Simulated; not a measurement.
# TiNb: energy against the total moment, part 3 of 4

Does TiNb want a moment, and how stiff is it? The total moment is held at a row of values. Methods of the runs shown: PAW.

DFT LDA; a Materials Project cell. The steps go on from the part before.

**8. Total moment held at 1 μB, PAW**

File input.yaml:

```yaml
crystal:
  lattice:
    - [1.64100443, -2.31804545, 0.0]
    - [1.64100443, 2.31804545, 0.0]
    - [0.0, 0.0, 4.64594597]
  atoms:
    - { symbol: Ti, position: [0.5, 0.5, 0.5], spin: 0.5 }
    - { symbol: Nb, position: [0.0, 0.0, 0.0], spin: 0.5 }
magnetization:
  spin_polarized: true
  initial_magnetization: 1.0
  spin_locking: { lock_magnetization: hard }
kpoints:
  mp_grid: { grid: [11, 11, 6] }
scf:
  occupations: { method: fermi_dirac, width: 0.05 }
  lower_state_search: "off"
hamiltonian:
  xc: lda
  pseudopotentials: { kind: paw }
output:
  forces: true
  stress: true
  eigenvalues: true
  write_density: true
  write_potential: true
  elf: true
  volumetric_format: npy
```

Launch:

```sh
> dft run input.yaml --threads 1 --pin off --max-ram 3072MiB --backend cpu --events-out ev --progress --plain --runs-dir out
```

The program printed:

```text
Warning: output.stress: scf.convergence.dr2_threshold = 1e-7 eV (the SCF's general default) is looser than the 2e-10 eV advised for a printed stress (1e-10 eV for each atom of the cell: 2). What an SCF threshold leaves in a stress goes as its square root, and in the free energy as the threshold itself, and one threshold admits the most on a small cell: of the crystals measured, under no hybrid functional and no lock of the moments, on runs that ended without the residual-converged pass, on stresses that held no estimate of that error, the worst erred by over 100 MPa in a component at 1e-7 eV an atom and by under 5 at 1e-10. Set scf.convergence.dr2_threshold to 2e-10 eV or tighter. The threshold is an SCF's pass mark: one that does not reach it within its budget of iterations ends unconverged, or closes short of it on a stop that the run arms, and scf.convergence.dr2_threshold's page says what that costs each kind of run
[... 7 set-up lines as earlier in the session ...]
Crystal: 2 atoms, lattice volume = 35.346 Å³
Basis set: ecut = 420 eV, 709 PW (Γ)
Bands: 17, of which v1, the nominal top of the filled ones, is band 13 counted from 1 (12 counted from 0)
[... 2 set-up lines as earlier in the session ...]
Magnetic group: BNS 65.481 (UNI 579), of the structure as read, at distance tolerance 3.3e-5 Å
k-points: 144 of 726
[... 8 set-up lines as earlier in the session ...]
Starting moments: Σ|m| = 1 μB on 2 of 2 sites
[... 2 set-up lines as earlier in the session ...]
SCF iter   1: F=—  HF=-6893.938772 eV  |F-HF|=—  |Δ(HF+E_count)|=         —  Δρ=5.59e-2 (↑5.59e-2 ↓3.89e-2)  dr2=8.22e0  dr2_m=5.92e-2  M=1.000 μB ∫|m|=1.000 μB  β_m=0.30  ethr=3.10e-3  ⟨swp⟩=5.0  Hψ=20339  notcnv=0
preconditioner: auto → none  [metal: Δε(μ)=0.008 eV  Ē_g=3.807 eV  σ=0.050 eV  W_gap=0.04  n_scr=6 (ndim 8)  ℏωp=18.7 eV  f_vac=0.000  D(μ)=3.33/eV (n_scr^D=42)  sad-step TF]
SCF iter   2: F=—  HF=-6893.115129 eV  |F-HF|=—  |Δ(HF+E_count)|=   8.24e-1  Δρ=3.50e-2 (↑3.50e-2 ↓1.97e-2)  dr2=1.17e0  dr2_m=3.34e-2  M=1.000 μB ∫|m|=1.000 μB  β_m=0.37  ethr=3.10e-3  ⟨swp⟩=2.3  Hψ=9295  notcnv=0  defer=2
SCF iter   3: F=—  HF=-6892.922912 eV  |F-HF|=—  |Δ(HF+E_count)|=   1.92e-1  Δρ=2.81e-2 (↑2.81e-2 ↓2.38e-2)  dr2=2.59e0  dr2_m=9.05e-3  M=1.000 μB ∫|m|=1.000 μB  β_m=0.31  ethr=3.10e-3  ⟨swp⟩=2.6  Hψ=9629  notcnv=0  defer=2
SCF iter   4: F=—  HF=-6892.723418 eV  |F-HF|=—  |Δ(HF+E_count)|=   1.99e-1  Δρ=7.23e-3 (↑5.05e-3 ↓7.23e-3)  dr2=5.16e-2  dr2_m=1.85e-3  M=1.000 μB ∫|m|=1.000 μB  β_m=0.56  ethr=3.10e-3  ⟨swp⟩=2.1  Hψ=8321  notcnv=0  defer=3
SCF iter   5: F=—  HF=-6892.729228 eV  |F-HF|=—  |Δ(HF+E_count)|=   5.81e-3  Δρ=3.68e-3 (↑3.68e-3 ↓2.70e-3)  dr2=1.42e-2  dr2_m=4.37e-4  M=1.000 μB ∫|m|=1.000 μB  β_m=0.45  ethr=2.06e-4  ⟨swp⟩=2.3  Hψ=8747  notcnv=0  defer=3
SCF iter   6: F=—  HF=-6892.726142 eV  |F-HF|=—  |Δ(HF+E_count)|=   3.09e-3  Δρ=2.59e-3 (↑2.59e-3 ↓1.46e-3)  dr2=8.32e-3  dr2_m=2.24e-4  M=1.000 μB ∫|m|=1.000 μB  β_m=0.64  ethr=5.67e-5  ⟨swp⟩=2.2  Hψ=6252  notcnv=0  defer=3
SCF iter   7: F=—  HF=-6892.724937 eV  |F-HF|=—  |Δ(HF+E_count)|=   1.21e-3  Δρ=3.84e-4 (↑3.55e-4 ↓3.84e-4)  dr2=1.42e-5  dr2_m=4.20e-5  M=1.000 μB ∫|m|=1.000 μB  β_m=0.76  ethr=3.33e-5  ⟨swp⟩=2.2  Hψ=7401  notcnv=0  defer=3
SCF iter   8: F=—  HF=-6892.724987 eV  |F-HF|=—  |Δ(HF+E_count)|=   4.98e-5  Δρ=1.77e-4 (↑1.77e-4 ↓1.61e-4)  dr2=3.40e-6  dr2_m=8.53e-6  M=1.000 μB ∫|m|=1.000 μB  β_m=0.87  ethr=5.70e-8  ⟨swp⟩=2.1  Hψ=8260  notcnv=0  defer=3
SCF iter   9: F=—  HF=-6892.724996 eV  |F-HF|=—  |Δ(HF+E_count)|=   9.07e-6  Δρ=6.08e-5 (↑6.08e-5 ↓2.13e-5)  dr2=2.64e-6  dr2_m=2.50e-7  M=1.000 μB ∫|m|=1.000 μB  β_m=0.86  ethr=1.36e-8  ⟨swp⟩=2.3  Hψ=8451  notcnv=0  defer=3
iter 10 did not close the SCF: its close was put off for a magnetic moment that had not settled (scf_convergence_deferred on its scf_iter line)
SCF iter  10: F=-6892.724996 eV  HF=-6892.724996 eV  |F-HF|=3.08e-9  |Δ(HF+E_count)|=   2.53e-7  Δρ=7.06e-6 (↑6.47e-6 ↓7.06e-6)  dr2=1.61e-8  dr2_m=1.03e-8  M=1.000 μB ∫|m|=1.000 μB  β_m=0.89  ethr=4.00e-10  ⟨swp⟩=5.5  Hψ=28380  notcnv=0
iter 11 did not close the SCF: its close was put off for a magnetic moment that had not settled (scf_convergence_deferred on its scf_iter line)
SCF iter  11: F=-6892.724996 eV  HF=-6892.724996 eV  |F-HF|=2.09e-8  |Δ(HF+E_count)|=   1.06e-8  Δρ=4.10e-6 (↑4.10e-6 ↓2.45e-6)  dr2=2.28e-8  dr2_m=7.31e-10  M=1.000 μB ∫|m|=1.000 μB  β_m=0.81  ethr=6.44e-11  ⟨swp⟩=4.0  Hψ=23399  notcnv=0
SCF iter  12: F=-6892.724996 eV  HF=-6892.724996 eV  |F-HF|=1.37e-9  |Δ(HF+E_count)|=   1.54e-9  Δρ=9.14e-7 (↑9.14e-7 ↓7.28e-7)  dr2=1.48e-9  dr2_m=4.19e-11  M=1.000 μB ∫|m|=1.000 μB  ethr=6.44e-11  ⟨swp⟩=4.3  Hψ=22996  notcnv=0
the search or the solves at the SCF's close seem to have found levels that the self-consistency loop had missed (the run counts 3). By its estimate they hold under 1e-12 electrons; where the run keeps them, the occupations were computed again with them
SCF 1 converged in 12 iterations: F = -6892.724996 eV  dr2 = 1.48e-9
SCF converged after 12 iterations
Stability checked in part: among states of this total moment the steps that led to this state did not find it unstable. No probe was made; neither looks for a lower state of another moment (fixed_total_moment; see scf.lower_state_search)
Magnetization: 1.0000 μB (13.0000 up, 12.0000 down)
Absolute magnetization: 1.0000 μB (∫|ρ↑−ρ↓|, with the PAW one-centre terms)
Spin contamination: 0.0028 ħ² per cell (⟨S²⟩ above its minimum at these occupations)
Per-site moments (μB) at R_I (Å): [(0.508543451036469, 1.1715457697242924), (0.20085849885086315, 1.1715457697242924)]
Free energy (F): -6892.724996 eV
Harris-Foulkes:  -6892.724996 eV  (|F-HF|=1.37e-9)
Internal energy: -6892.696844 eV  (E = F + TS)
E sigma→0 (E₀):  -6892.710920 eV
Entropy (-TS):   -0.028152 eV (-14.076 meV/atom)
Fermi energy:    15.230046 (↑ 15.353282, ↓ 15.106809) eV
--- Per-component energies (eV) ---
  E_band       = -228.576403
  E_kinetic    = 667.669067
  E_local      = -1516.568983  (includes V_loc(G=0)·N_el)
  E_nonlocal   = 137.183168
  E_hartree    = 550.074803
  E_xc         = -270.812275
  E_vxc        = -333.919412  (∫ρ·V_xc dr)
  E_paw        = -3964.380377  (= ΣΔE_a)
  E_vpaw       = -283.089039  (= ΣTr[D̂ρ^β])
  E_aug_tail   = 0.000111  (compensation charges beyond the density's cutoff)
  E_ewald      = -2496.614003
  E_core_change = 0.751645  (= ΣΔE_core)
  E_smearing   = -0.028152  (= −TS)
  E_closure    = 0.000000  (closes the sum)
  Σ components = -6892.724996   (vs F -6892.724996, Δ=0.00e0)
--- Forces (eV/Å), atoms counted from 1 ---
  atom   1  Ti    -0.00000000     0.00000000     0.00000000
  atom   2  Nb     0.00000000     0.00000000     0.00000000
  max |Σ_I F_I| component: 6.31e-30 eV/Å
--- Stress (GPa, compression-positive) ---
       -8.637775       0.000000       0.000000
        0.000000      -9.976390       0.000000
        0.000000       0.000000      -8.974192
  P = ⅓ Tr σ = -9.1961 GPa (-91.961 kbar)
--- Band table (eV; the first three rows and the last of 288) ---
  k-point 0 ↑: bands = ["-40.8126", "-38.9450", "-17.4700", "-17.1650", "-17.0833", "-15.0359", "-14.6024", "-14.3855", "9.1612", "11.9111", "13.9020", "15.7575", "15.7680", "15.7723", "16.8202", "17.7656", "17.8283"]
  k-point 1 ↑: bands = ["-40.8116", "-38.9463", "-17.4480", "-17.1632", "-17.0833", "-15.0652", "-14.6053", "-14.3855", "9.4207", "11.9251", "13.9830", "15.6500", "15.7024", "15.9847", "16.2536", "17.6882", "17.8199"]
  k-point 2 ↑: bands = ["-40.8097", "-38.9491", "-17.4025", "-17.1595", "-17.0833", "-15.1255", "-14.6111", "-14.3854", "10.1317", "11.7801", "14.1900", "15.2015", "15.3623", "15.6791", "16.6044", "17.4885", "17.8042"]
  k-point 143 ↓: bands = ["-40.2801", "-38.6050", "-17.1938", "-16.9719", "-16.8685", "-15.4619", "-14.9692", "-14.7724", "12.4806", "13.2800", "14.0209", "14.5958", "16.1806", "16.6518", "17.1529", "17.2687", "19.4154"]
```

Run time: 18 s. Hardware: 1 thread of Arm Neoverse V1, shared host; peak memory 0.41 GiB.

In short: total moment 1.00 μB; site moments Ti1 0.51, Nb2 0.20 μB; pressure -9.20 GPa; no gap.

The fields are shown in the conventional cell of this run's space group, carried over from its grid by interpolation.

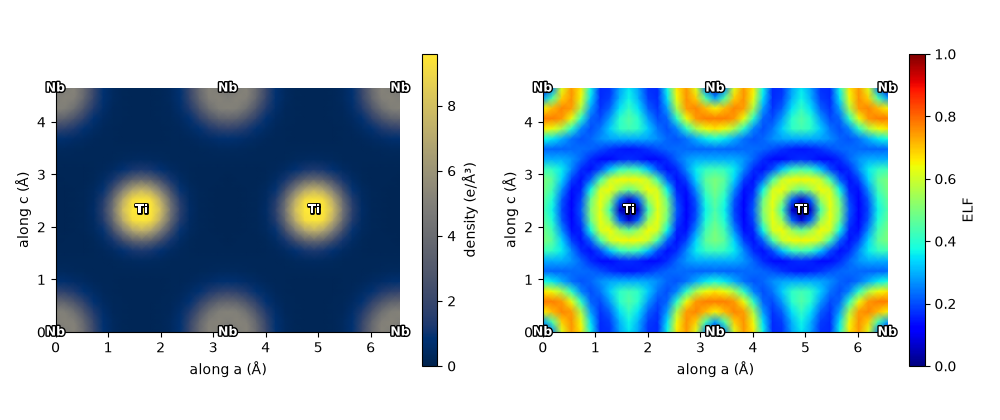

Density (left) and ELF (right) in a lattice plane of the grid's cell (edges 3.28 and 4.65 Å, at 0.000 of the third edge), which holds Ti and Nb. Only atoms in the plane are labelled. Both are smooth fields of the valence electrons: close to the nuclei they are not physical.

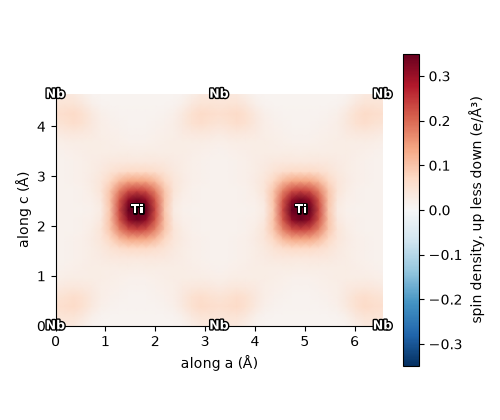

Spin density in a lattice plane of the grid's cell (edges 3.28 and 4.65 Å, at 0.000 of the third edge), which holds Ti and Nb.

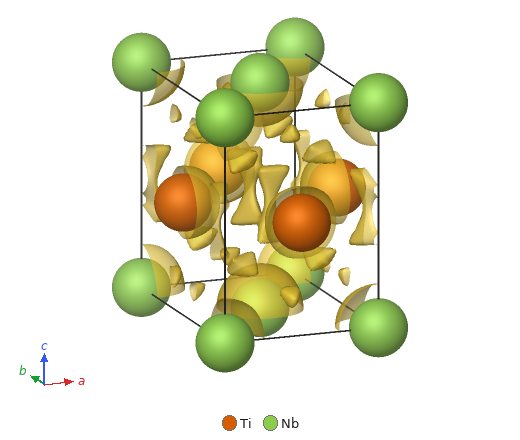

Surface of ELF = 0.49, drawn in one cell.

The highest ELF values outside the cores: 0.55 between the atoms, 1.8 Å from Ti.

**9. Total moment held at 1.6 μB, PAW**

Edit input.yaml of step 8 so:

```diff
@@ -6,7 +6,7 @@
   atoms:
-    - { symbol: Ti, position: [0.5, 0.5, 0.5], spin: 0.5 }
-    - { symbol: Nb, position: [0.0, 0.0, 0.0], spin: 0.5 }
+    - { symbol: Ti, position: [0.5, 0.5, 0.5], spin: 0.8 }
+    - { symbol: Nb, position: [0.0, 0.0, 0.0], spin: 0.8 }
 magnetization:
   spin_polarized: true
-  initial_magnetization: 1.0
+  initial_magnetization: 1.6
   spin_locking: { lock_magnetization: hard }
```

Launch:

```sh
> dft run input.yaml --threads 1 --pin off --max-ram 3072MiB --backend cpu --events-out ev --progress --plain --runs-dir out
```

The program printed:

```text
Warning: output.stress: scf.convergence.dr2_threshold = 1e-7 eV (the SCF's general default) is looser than the 2e-10 eV advised for a printed stress (1e-10 eV for each atom of the cell: 2). What an SCF threshold leaves in a stress goes as its square root, and in the free energy as the threshold itself, and one threshold admits the most on a small cell: of the crystals measured, under no hybrid functional and no lock of the moments, on runs that ended without the residual-converged pass, on stresses that held no estimate of that error, the worst erred by over 100 MPa in a component at 1e-7 eV an atom and by under 5 at 1e-10. Set scf.convergence.dr2_threshold to 2e-10 eV or tighter. The threshold is an SCF's pass mark: one that does not reach it within its budget of iterations ends unconverged, or closes short of it on a stop that the run arms, and scf.convergence.dr2_threshold's page says what that costs each kind of run
[... 7 set-up lines as earlier in the session ...]
Crystal: 2 atoms, lattice volume = 35.346 Å³
Basis set: ecut = 420 eV, 709 PW (Γ)
Bands: 18, of which v1, the nominal top of the filled ones, is band 13 counted from 1 (12 counted from 0)
[... 2 set-up lines as earlier in the session ...]
Magnetic group: BNS 65.481 (UNI 579), of the structure as read, at distance tolerance 3.3e-5 Å
k-points: 144 of 726
[... 8 set-up lines as earlier in the session ...]
Starting moments: Σ|m| = 1.6 μB on 2 of 2 sites
[... 2 set-up lines as earlier in the session ...]
SCF iter   1: F=—  HF=-6893.790229 eV  |F-HF|=—  |Δ(HF+E_count)|=         —  Δρ=6.15e-2 (↑6.15e-2 ↓3.64e-2)  dr2=7.92e0  dr2_m=1.51e-1  M=1.600 μB ∫|m|=1.600 μB  β_m=0.30  ethr=3.10e-3  ⟨swp⟩=5.2  Hψ=21099  notcnv=0
preconditioner: auto → none  [metal: Δε(μ)=0.003 eV  Ē_g=4.204 eV  σ=0.050 eV  W_gap=0.01  n_scr=6 (ndim 8)  ℏωp=18.7 eV  f_vac=0.000  D(μ)=3.52/eV (n_scr^D=42)  sad-step TF]
SCF iter   2: F=—  HF=-6892.988460 eV  |F-HF|=—  |Δ(HF+E_count)|=   8.02e-1  Δρ=3.99e-2 (↑3.99e-2 ↓1.70e-2)  dr2=1.22e0  dr2_m=8.45e-2  M=1.600 μB ∫|m|=1.600 μB  β_m=0.39  ethr=3.10e-3  ⟨swp⟩=2.2  Hψ=9293  notcnv=0  defer=69
SCF iter   3: F=—  HF=-6892.840416 eV  |F-HF|=—  |Δ(HF+E_count)|=   1.48e-1  Δρ=3.02e-2 (↑3.02e-2 ↓2.44e-2)  dr2=2.69e0  dr2_m=1.95e-2  M=1.600 μB ∫|m|=1.600 μB  β_m=0.32  ethr=3.10e-3  ⟨swp⟩=2.5  Hψ=10286  notcnv=0  defer=68
SCF iter   4: F=—  HF=-6892.626818 eV  |F-HF|=—  |Δ(HF+E_count)|=   2.14e-1  Δρ=8.27e-3 (↑5.04e-3 ↓8.27e-3)  dr2=6.03e-2  dr2_m=4.01e-3  M=1.600 μB ∫|m|=1.600 μB  β_m=0.58  ethr=3.10e-3  ⟨swp⟩=2.1  Hψ=8924  notcnv=0  defer=60
SCF iter   5: F=—  HF=-6892.635384 eV  |F-HF|=—  |Δ(HF+E_count)|=   8.57e-3  Δρ=5.34e-3 (↑5.34e-3 ↓3.00e-3)  dr2=3.41e-2  dr2_m=9.75e-4  M=1.600 μB ∫|m|=1.600 μB  β_m=0.48  ethr=2.41e-4  ⟨swp⟩=2.4  Hψ=9231  notcnv=0  defer=60
SCF iter   6: F=—  HF=-6892.631986 eV  |F-HF|=—  |Δ(HF+E_count)|=   3.40e-3  Δρ=3.50e-3 (↑3.50e-3 ↓1.69e-3)  dr2=1.71e-2  dr2_m=4.44e-4  M=1.600 μB ∫|m|=1.600 μB  β_m=0.63  ethr=1.36e-4  ⟨swp⟩=2.0  Hψ=6400  notcnv=0  defer=60
SCF iter   7: F=—  HF=-6892.630347 eV  |F-HF|=—  |Δ(HF+E_count)|=   1.64e-3  Δρ=6.19e-4 (↑6.19e-4 ↓4.95e-4)  dr2=8.29e-5  dr2_m=8.54e-5  M=1.600 μB ∫|m|=1.600 μB  β_m=0.72  ethr=6.85e-5  ⟨swp⟩=2.1  Hψ=6773  notcnv=0  defer=60
SCF iter   8: F=—  HF=-6892.630427 eV  |F-HF|=—  |Δ(HF+E_count)|=   7.99e-5  Δρ=2.48e-4 (↑2.48e-4 ↓1.66e-4)  dr2=9.58e-6  dr2_m=1.29e-5  M=1.600 μB ∫|m|=1.600 μB  β_m=0.76  ethr=3.32e-7  ⟨swp⟩=2.6  Hψ=8826  notcnv=0  defer=59
SCF iter   9: F=—  HF=-6892.630441 eV  |F-HF|=—  |Δ(HF+E_count)|=   1.33e-5  Δρ=8.48e-5 (↑8.48e-5 ↓1.71e-5)  dr2=5.98e-6  dr2_m=5.72e-7  M=1.600 μB ∫|m|=1.600 μB  β_m=0.82  ethr=3.83e-8  ⟨swp⟩=2.0  Hψ=7343  notcnv=0  defer=59
iter 10 did not close the SCF: its close was put off for a magnetic moment that had not settled (scf_convergence_deferred on its scf_iter line)
SCF iter  10: F=-6892.630440 eV  HF=-6892.630440 eV  |F-HF|=5.71e-9  |Δ(HF+E_count)|=   2.05e-7  Δρ=9.73e-6 (↑9.24e-6 ↓9.73e-6)  dr2=3.67e-8  dr2_m=2.01e-8  M=1.600 μB ∫|m|=1.600 μB  β_m=0.87  ethr=4.00e-10  ⟨swp⟩=7.1  Hψ=29257  notcnv=0
iter 11 did not close the SCF: its close was put off for a magnetic moment that had not settled (scf_convergence_deferred on its scf_iter line)
SCF iter  11: F=-6892.630440 eV  HF=-6892.630440 eV  |F-HF|=2.53e-8  |Δ(HF+E_count)|=   2.80e-8  Δρ=4.52e-6 (↑4.52e-6 ↓2.26e-6)  dr2=2.79e-8  dr2_m=1.06e-9  M=1.600 μB ∫|m|=1.600 μB  β_m=0.83  ethr=1.47e-10  ⟨swp⟩=4.1  Hψ=24746  notcnv=0
SCF iter  12: F=-6892.630440 eV  HF=-6892.630440 eV  |F-HF|=1.58e-10  |Δ(HF+E_count)|=   1.19e-9  Δρ=8.35e-7 (↑8.35e-7 ↓4.78e-7)  dr2=2.87e-10  dr2_m=8.22e-11  M=1.600 μB ∫|m|=1.600 μB  ethr=1.11e-10  ⟨swp⟩=4.6  Hψ=22578  notcnv=0
the search or the solves at the SCF's close seem to have found levels that the self-consistency loop had missed (the run counts 2). By its estimate they hold under 1e-12 electrons; where the run keeps them, the occupations were computed again with them
SCF 1 converged in 12 iterations: F = -6892.630440 eV  dr2 = 2.87e-10
SCF converged after 12 iterations
Stability checked in part: among states of this total moment the steps that led to this state did not find it unstable. No probe was made; neither looks for a lower state of another moment (fixed_total_moment; see scf.lower_state_search)
Magnetization: 1.6000 μB (13.3000 up, 11.7000 down)
Absolute magnetization: 1.6000 μB (∫|ρ↑−ρ↓|, with the PAW one-centre terms)
Spin contamination: 0.0045 ħ² per cell (⟨S²⟩ above its minimum at these occupations)
Per-site moments (μB) at R_I (Å): [(0.8127617894960509, 1.1715457697242924), (0.3243968310896214, 1.1715457697242924)]
Free energy (F): -6892.630440 eV
Harris-Foulkes:  -6892.630440 eV  (|F-HF|=1.58e-10)
Internal energy: -6892.602001 eV  (E = F + TS)
E sigma→0 (E₀):  -6892.616221 eV
Entropy (-TS):   -0.028439 eV (-14.220 meV/atom)
Fermi energy:    15.244798 (↑ 15.435102, ↓ 15.054495) eV
--- Per-component energies (eV) ---
  E_band       = -228.049658
  E_kinetic    = 668.036247
  E_local      = -1517.310644  (includes V_loc(G=0)·N_el)
  E_nonlocal   = 137.373064
  E_hartree    = 550.607893
  E_xc         = -270.912516
  E_vxc        = -334.061514  (∫ρ·V_xc dr)
  E_paw        = -3964.533797  (= ΣΔE_a)
  E_vpaw       = -283.302410  (= ΣTr[D̂ρ^β])
  E_aug_tail   = 0.000111  (compensation charges beyond the density's cutoff)
  E_ewald      = -2496.614003
  E_core_change = 0.751645  (= ΣΔE_core)
  E_smearing   = -0.028439  (= −TS)
  E_closure    = 0.000000  (closes the sum)
  Σ components = -6892.630440   (vs F -6892.630440, Δ=0.00e0)
--- Forces (eV/Å), atoms counted from 1 ---
  atom   1  Ti    -0.00000000     0.00000000     0.00000000
  atom   2  Nb     0.00000000     0.00000000     0.00000000
  max |Σ_I F_I| component: 6.11e-30 eV/Å
--- Stress (GPa, compression-positive) ---
       -6.655816       0.000000       0.000000
        0.000000      -9.816945       0.000000
        0.000000       0.000000      -7.503342
  P = ⅓ Tr σ = -7.9920 GPa (-79.920 kbar)
--- Band table (eV; the first three rows and the last of 288) ---
  k-point 0 ↑: bands = ["-40.8702", "-38.9884", "-17.5363", "-17.2162", "-17.1488", "-15.0903", "-14.6545", "-14.4211", "9.0720", "11.8326", "13.8326", "15.6715", "15.6876", "15.6880", "16.7332", "17.7107", "17.7695", "18.3465"]
  k-point 1 ↑: bands = ["-40.8692", "-38.9898", "-17.5143", "-17.2144", "-17.1488", "-15.1197", "-14.6574", "-14.4211", "9.3320", "11.8453", "13.9149", "15.5643", "15.6166", "15.9047", "16.1689", "17.6318", "17.7608", "18.2498"]
  k-point 2 ↑: bands = ["-40.8673", "-38.9926", "-17.4688", "-17.2107", "-17.1488", "-15.1800", "-14.6633", "-14.4210", "10.0453", "11.6948", "14.1267", "15.1249", "15.2714", "15.5900", "16.5259", "17.4284", "17.7447", "18.0444"]
  k-point 143 ↓: bands = ["-40.0879", "-38.5740", "-16.9954", "-16.7865", "-16.6859", "-15.4236", "-14.9349", "-14.7377", "12.5373", "13.3528", "14.1652", "14.7218", "16.2508", "16.8188", "17.3241", "17.3303", "19.6222", "21.2023"]
```

It took 19 s on 1 thread of Arm Neoverse V1, shared host; peak memory 0.41 GiB.

Read from it: total moment 1.60 μB; site moments Ti1 0.81, Nb2 0.32 μB; pressure -7.99 GPa; no gap.

The fields are shown in the conventional cell of this run's space group, carried over from its grid by interpolation.

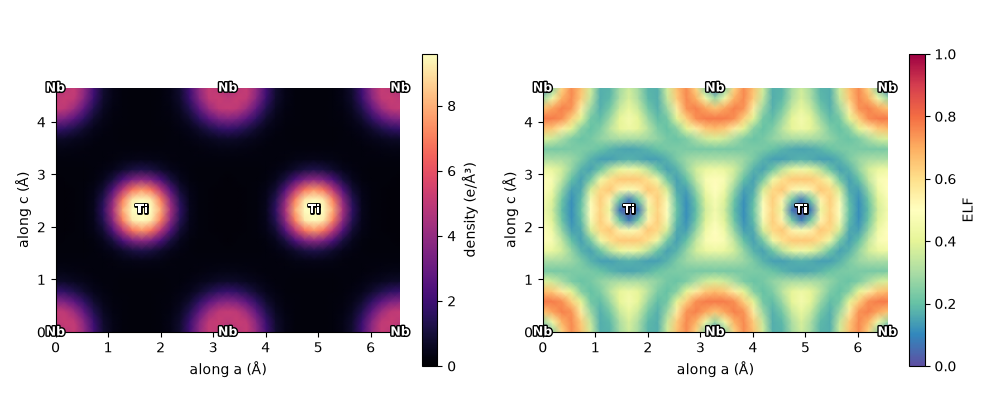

Density (left) and ELF (right) in a lattice plane of the grid's cell (edges 3.28 and 4.65 Å, at 0.000 of the third edge), which holds Ti and Nb. Only atoms in the plane are labelled. Both are smooth fields of the valence electrons: close to the nuclei they are not physical.

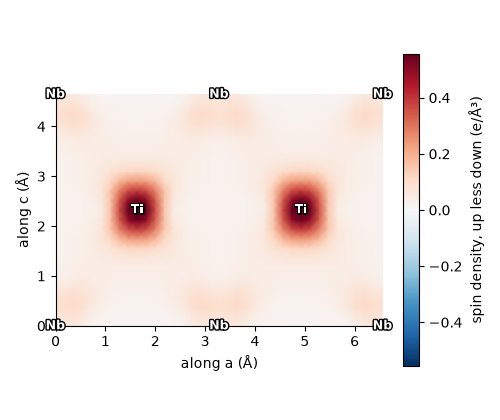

Spin density in a lattice plane of the grid's cell (edges 3.28 and 4.65 Å, at 0.000 of the third edge), which holds Ti and Nb.

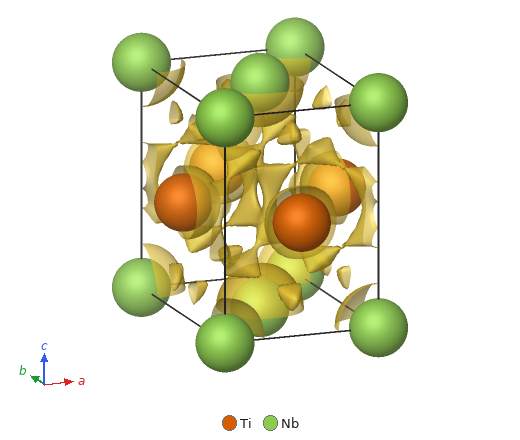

Surface of ELF = 0.48, drawn in one cell.

Outside the cores ELF peaks at 0.54 between the atoms, 1.8 Å from Ti.

(Continued in part 4 of 4.)
